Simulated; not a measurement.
# Mo₃C (slab): what the fields show

The calculation's input:

```
crystal:
  lattice:
    - [2.7370454664, 0.0, 0.0]
    - [-0.9123484888, 2.5805112129, 0.0]
    - [0.0, 0.0, 19.8082440452]
  atoms:
    - { symbol: Mo, position: [0.5, 0.5, 0.2019361227] }
    - { symbol: Mo, position: [0.0, 0.0, 0.3106875856] }
    - { symbol: Mo, position: [0.5, 0.5, 0.4194336472] }
    - { symbol: C, position: [0.5, 1.0, 0.488091929] }
basis:
  ecutwfc: 420
kpoints:
  mp_grid: { grid: [10, 10, 1] }
hamiltonian:
  xc: pbe
  pseudopotentials: { kind: paw, paw: { folder: soft_1 } }
scf:
  occupations: { method: gaussian, width: 0.1 }
output:
  forces: true
  eigenvalues: true
  write_density: true
  write_potential: true
  elf: true
  volumetric_format: npy
relax:
  adjacent_minimum: "off"
  f_tol: 0.025
  max_steps: 16
  constraints: [{ sites: [0, 1, 2] }, { sites: [3], fix: xy }]
efield:
  axis: 3
  dipole_correction: true
  ramp_width: 0.04
```

Command:

```sh
dft run input.yaml --threads 1 --pin off --max-ram 3072MiB --backend cpu --events-out ev --progress --plain --runs-dir out
```

The fields are those of the run's last geometry, not of the input's.

A point of a scan over the structure, not its minimum; not relaxed (largest force 1.7 eV/Å); computed without spin polarisation; PAW files of the earlier set (soft_1).

All numbers below come from an electronic-structure code, DFT PBE, scalar-relativistic, plane waves, PAW.

The density is the valence pseudo-density of a PAW calculation; it isn't the true density close to the nuclei.

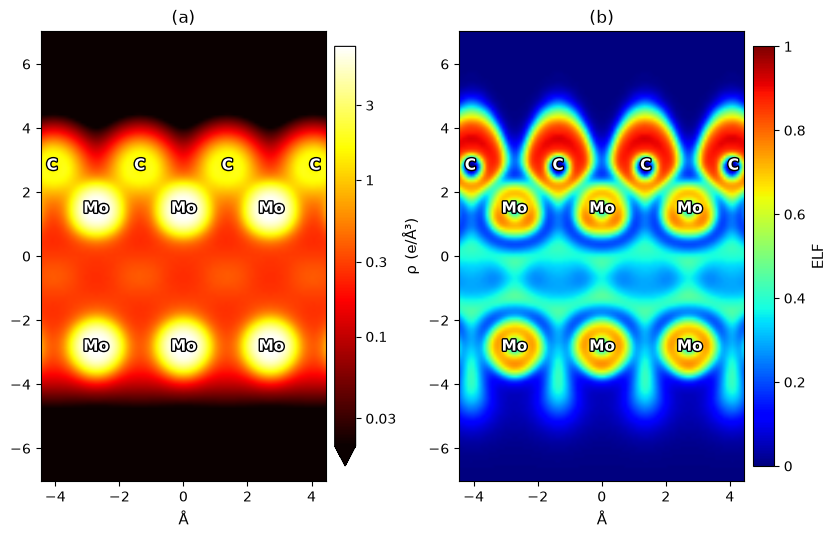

Figure 1. (a) valence charge density (pseudo); (b) ELF on the (100) plane of the calculation cell, a cut from vacuum to vacuum.

Question: Describe what can be read from this map.

Answer: The section cuts through Mo and C sites.
Mo–C (1.92 Å): ρ is about 1.3 e/Å³ halfway; the ELF peaks at about 0.80 in the valence shell of C, 0.6 Å from its nucleus, and drops to about 0.40 between the two atoms.
Mo–Mo (2.74 Å): the density is about 0.38 e/Å³ at the midpoint; the ELF is about 0.30 at the midpoint: no localised pair shows between them.
The density dies away to nearly zero in the vacuum.
The features right at Mo lie inside the PAW spheres, where the map follows smoothed inner orbitals and isn't to be read closely.

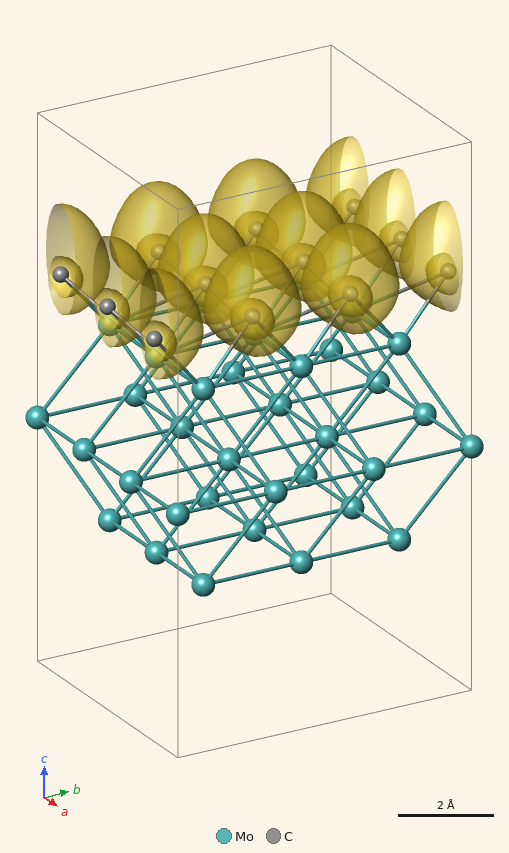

Figure 2. Isosurface of the ELF at 0.65 (yellow), seen slightly off an axis. Only the valence region is drawn (cores and ρ < 0.01 e/Å³ removed). Sticks mark near contacts.

Question: Describe the localisation domains.

Answer: The surface consists of one region wrapped around C (its valence shell), counted in one cell of 4 atoms. Counts are for one cell; the picture repeats the cell along the surface. Along the contacts the grid gives the following. Mo–Mo (2.67 Å): the ELF is about 0.30 at the midpoint: no localised pair shows between them.

Question: Does the calculation make it a metal, or give it a gap?

Answer: It is gapless in this calculation (a metal or semimetal).

Time and hardware: a run of the PBE relaxation behind this (4 atoms in its input) took 82 s of wall time on one thread of Arm Neoverse V2, with a peak memory of 0.44 GiB. The host was shared, so the time is rough. The program was a development build.
